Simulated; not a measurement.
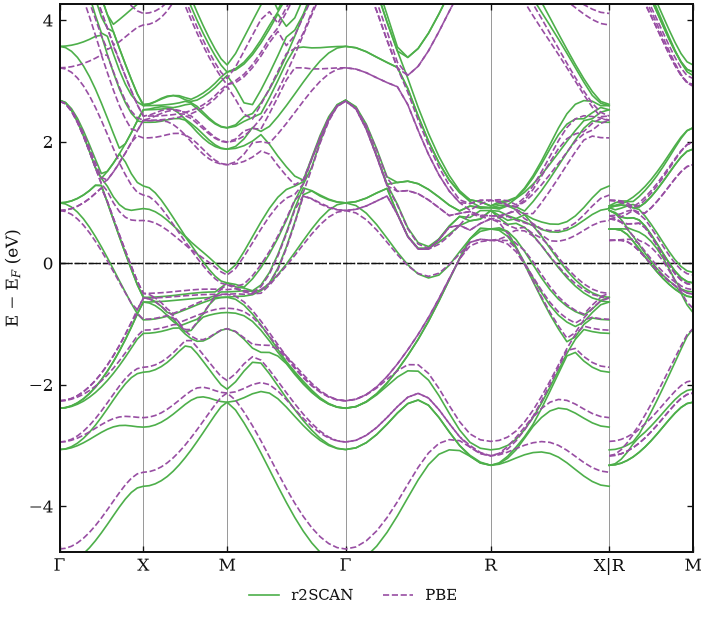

Band structures of Zr4H, space group Pm-3m (No. 221), 5 atoms in the cell, by two methods on the same cell. Each is counted from its own Fermi level.

What changes from one method to the other?

Both give a metal. The 11 bands that come within 1 eV of the Fermi level differ by 0.12 eV on average and by 0.39 eV at most (at Γ).

Settings. r2SCAN: DFT r2SCAN, scalar-relativistic, plane waves, PAW, no spin polarisation, 8×8×8 k mesh, 500 eV cutoff. PBE: DFT PBE, scalar-relativistic, plane waves, PAW, no spin polarisation, 8×8×8 k mesh, 420 eV cutoff, Gaussian smearing of 0.1 eV.

The structure is an invented one, so it need not be a known or stable phase. The starting guess was a poor one.

Wall times with 5 atoms in the input: PBE single point, 44 s; r2SCAN single point, 86 s. They ran on one thread of Arm Neoverse V1. The times give a sense of scale, and aren't a controlled comparison. The hosts were shared, and the program was a development build.
